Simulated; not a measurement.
# Ta₂MnV₃: what the electrons do

Space group R-3m; the calculation finds a residual pressure of about −5 GPa at this fixed cell; computed without spin polarisation. The cell comes from a database of computed structures, not from a measurement.

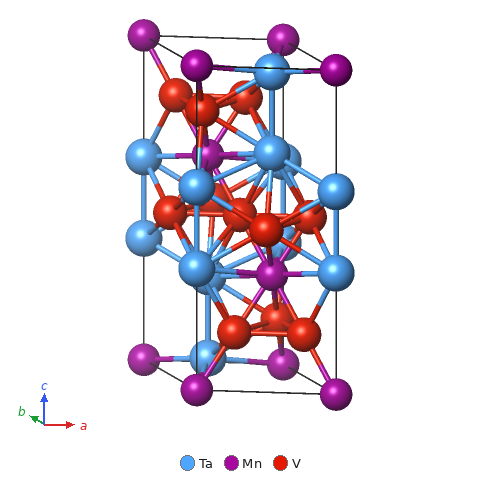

The conventional cell.

Input

```
crystal:
  lattice:
    - [2.5111886519, 1.4498354441, 3.9705113718]
    - [-2.5111886519, 1.4498354441, 3.9705113718]
    - [0.0, -2.8996708883, 3.9705113718]
  atoms:
    - { symbol: Ta, position: [0.62547438, 0.62547438, 0.62547438] }
    - { symbol: Ta, position: [0.37452562, 0.37452562, 0.37452562] }
    - { symbol: Mn, position: [0.0, 0.0, 0.0] }
    - { symbol: V, position: [0.0, 0.5, 0.0] }
    - { symbol: V, position: [0.5, 0.0, 0.0] }
    - { symbol: V, position: [0.0, 0.0, 0.5] }
basis:
  ecutwfc: 500
  fft_grid_basis: typed
kpoints:
  mp_grid: { grid: [9, 9, 9] }
hamiltonian:
  xc: pbesol
  pseudopotentials: { kind: paw }
scf:
  occupations: { method: gaussian, width: 0.05 }
output:
  forces: true
  stress: true
  eigenvalues: true
  bader: true
  write_density: true
  volumetric_format: npy
  elf: true
```

Command:

```sh
dft run input.yaml --threads 2 --pin off --max-ram 4096MiB --backend cpu --events-out ev --progress --plain --runs-dir out
```

The picture shows the conventional cell (a = 5.02 Å, b = 5.02 Å, c = 11.91 Å, α = 90.00°, β = 90.00°, γ = 120.00°).

These are results of DFT PBEsol, scalar-relativistic, plane waves, PAW, not measurements.

Core electrons are frozen (PAW), so the maps are meaningful between the atoms, not at the nuclei.

### 1. Bonding charge

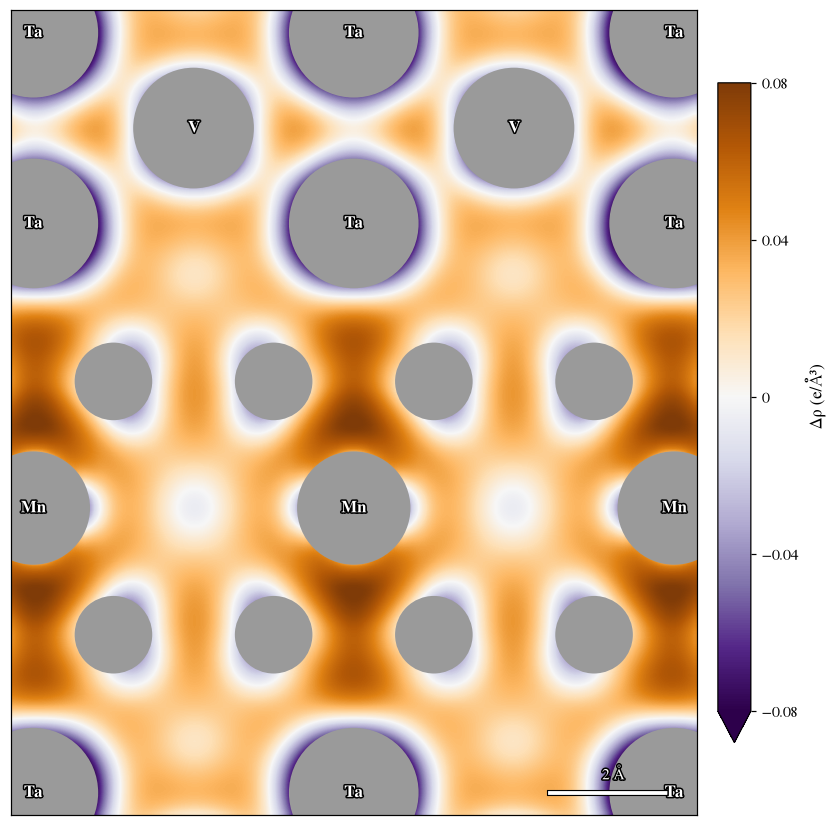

Deformation density (self-consistent density less superposed neutral spherical atoms): a map on the (100) plane of the conventional cell, with grey discs over the atomic cores. Cores are masked to 1.0 Å (Ta), 0.9 Å (Mn) and 0.9 Å (V).

Read the map: where is density gained and where lost?

Mn–V (2.46 Å): Δρ is +0.05 e/Å³ at the midpoint (this contact isn't in the plane drawn).
- V–V (2.51 Å): Δρ is +0.03 e/Å³ at the midpoint (this contact isn't in the plane drawn).
- Ta–V (2.87 Å): Δρ is +0.014 e/Å³ at the midpoint.
- Mn–Ta (2.94 Å): Δρ is +0.013 e/Å³ at the midpoint (this contact isn't in the plane drawn).
- Over the whole cell, outside the masked cores, the largest gain, 0.08 e/Å³, lies 1.4 Å from a manganese nucleus and 1.6 Å from a vanadium one, and the largest loss lies at the edge of the masked core of Ta.
- The rearranged charge, half the integral of |Δρ|, is about 0.26 e an atom.
- Bader charges: Ta +0.30, Mn −1.01 and V +0.14 e. Among metals such charges hang on how the charge between the atoms is shared out.

### 2. States by energy

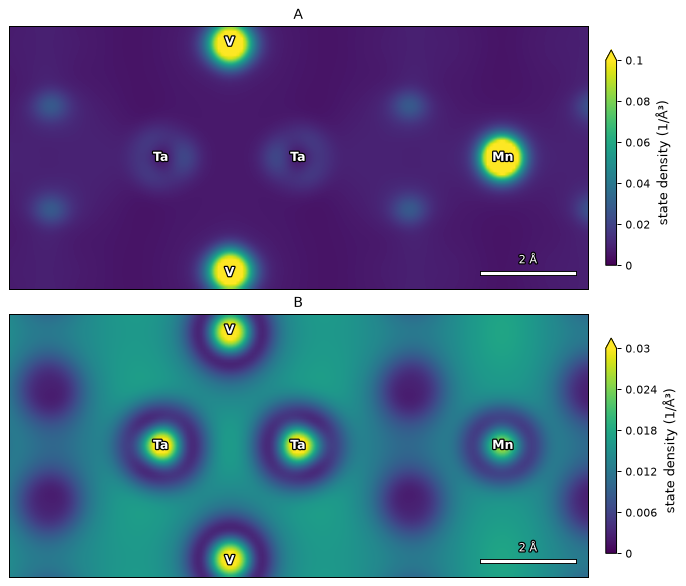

Ta₂MnV₃: densities of the states in two energy windows, on the (11̄0) plane of the conventional cell.

Match the panels to the energy ranges (zero at the Fermi level): −7.6 to −5.0 eV and −1.2 to 0.0 eV.

Panel A: −1.2 to 0.0 eV, the filled states just under the Fermi level, mainly V 3d (50 %), Ta 5d (25 %) and Mn 3d (15 %).
Panel B: −7.6 to −5.0 eV, the lower third of the occupied valence band, mainly Ta 6s (45 %), V 4s (35 %) and Mn 4s (10 %).
The characters are Löwdin shares on a minimal set of atomic orbitals.

### 3. Change of volume

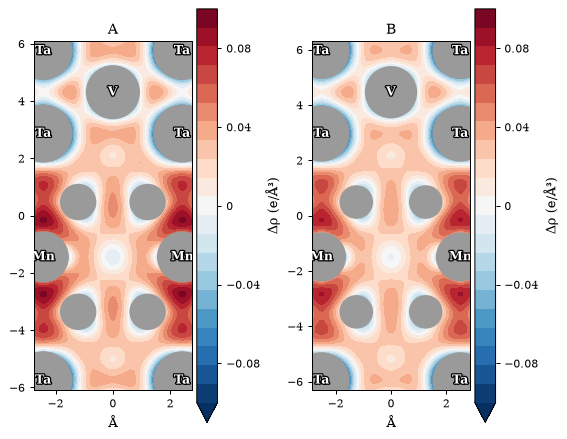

Ta₂MnV₃: deformation density on the (100) plane of the conventional cell at two volumes, with the same fractional coordinates and one colour scale. Grey discs cover the cores. Panel A has 90 % of the volume of panel B.

What changes between the database cell and the scaled one?

From B to A, Ta–V goes from 2.87 to 2.77 Å, and Δρ at its midpoint from +0.014 to +0.013 e/Å³.
- The pressure is −5 GPa in B and 23 GPa in A.
- The rearranged charge is 0.26 e an atom in B and 0.25 e in A.

### 4. Moving an atom

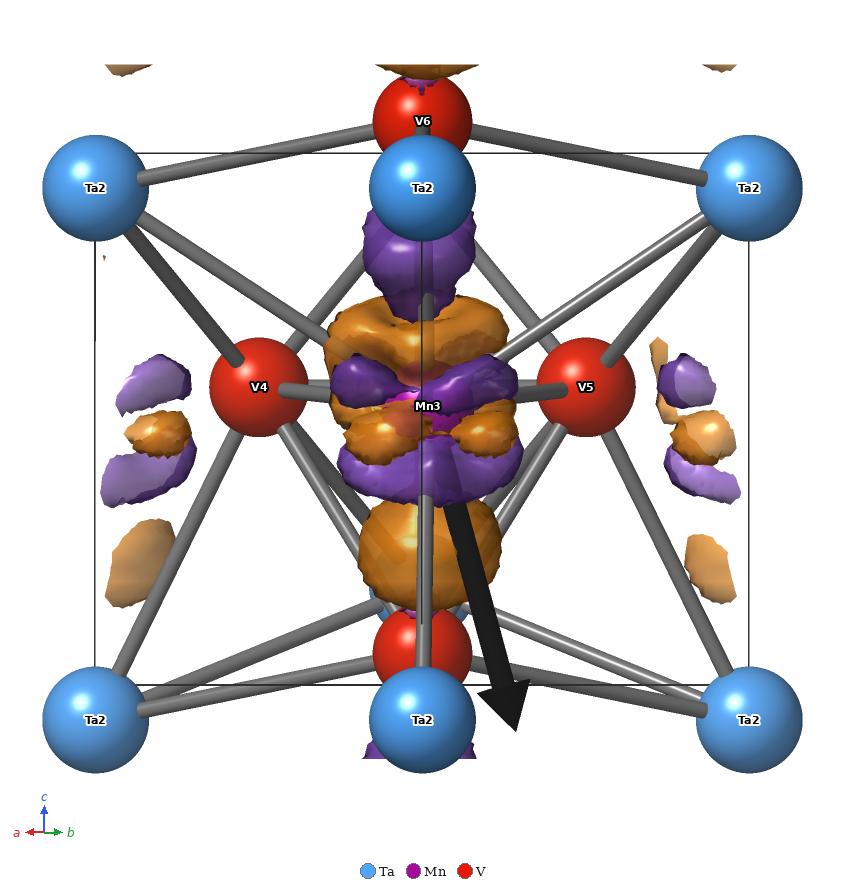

Mn3 was moved by 0.15 Å roughly along [0 1 −2] in the axes of the cell drawn (arrow, not to scale). Change of the density less the rigid motion of the neutral atom's own density: orange surfaces at +0.02 and purple ones at −0.02 e/Å³, in the cell of the calculation (origin moved) seen along [110].

How do the electrons respond beyond following the atom?

About 0.20 e is rearranged in the cell. Outside the cores the largest gain, 0.04 e/Å³, lies 1.0 Å from a manganese nucleus and 1.3 Å from a vanadium one, and the largest loss lies at the edge of the masked core of Mn.

What restoring force does the calculation give for this move?

The force on it changes by 1.74 eV/Å along the move, against it: a stiffness of about 12 eV/Å² for this sublattice shift.

### 5. Putting it together

The two pressures give a mean stiffness −ΔP/Δln V of about 262 GPa over this range, with the atoms held at their fractional positions.

Time and hardware: 4 timed runs behind this (inputs of 6 atoms) took 40 s to 4.2 min of wall time each, on 2 threads of Arm Neoverse N1. The hosts were shared with other jobs. The program was a development build.
